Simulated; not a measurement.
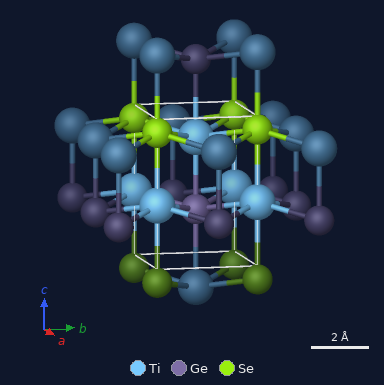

Shown here is a ball-and-stick view of the crystal, taken slightly off an axis. One conventional unit cell is framed, with atoms on its boundary repeated. Outside the box, the atoms bonded to those within are drawn, in fainter colours. Cell: a = 3.63 Å, b = 3.63 Å, c = 5.35 Å, α = 90.00°, β = 90.00°, γ = 90.00°.

Starting structure: a structure type filled with these elements by a generator (whether the compound takes this form wasn't checked). Earlier steps of the study, as a rule a relaxation of our own, may have changed the cell and positions, so they can lie some per cent off the listed ones. A calculation with the program used it as input.

Notes on the structure:

Answer. The structure is one of Ti2GeSe. It belongs to space group P4mm (No. 99) and has a primitive tetragonal lattice. Atoms per cell: 4 (2 Ti, 1 Ge, 1 Se). The neighbours of Ge are six Ti in a distorted octahedral arrangement at about 2.6 to 2.8 Å. Se sits among six Ti in a distorted octahedral arrangement at about 2.6 to 2.8 Å. Ti takes two kinds of site: 1a with four Ge and two Se in a distorted octahedral arrangement (about 2.6 Å to Ge, 2.6 to 2.8 Å to Se); 1b with four Se and two Ge in a distorted octahedral arrangement (about 2.6 Å to Se, 2.6 to 2.8 Å to Ge). Not all metal-metal contacts are counted. The bonds build a three-dimensional framework.

All computed values are from the program, DFT PBE, scalar-relativistic, plane waves, PAW. Settings: a basis cut at 420 eV, the zone sampled with 12×12×10 points, Gaussian smearing of 0.1 eV, no spin polarisation.

Metal or not?

Answer. A metal: bands cross the Fermi level.

What are the atomic charges by Bader's partition?

Answer. Ti +1.23 to +1.29 e; Ge -1.27 e; Se -1.25 e.

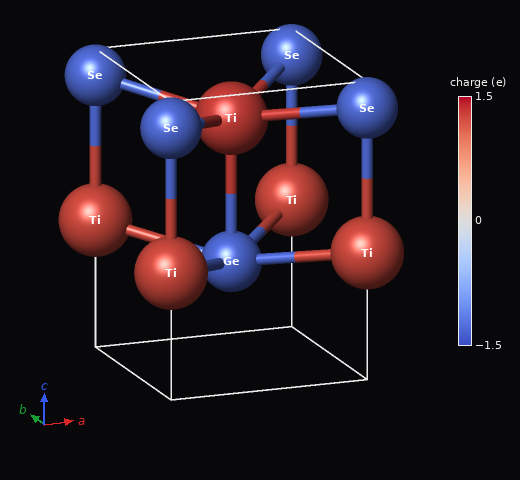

The atoms coloured by those charges. The run's cell of 4 atoms is drawn.

Is the structure in equilibrium?

Answer. Yes. The largest force is 0.01 eV/Å. The pressure is 0.0 GPa, close to zero.

Time and hardware: the PBE single point behind this (4 atoms in its input) took 2.7 min on one thread of Arm Neoverse V1, with a peak memory of 0.69 GiB. Launch command: `dft run input.yaml --threads 1 --pin off --max-ram 2560MiB --backend cpu --events-out ev --progress --plain --runs-dir out`. The host was shared with other jobs. The program was a development build.
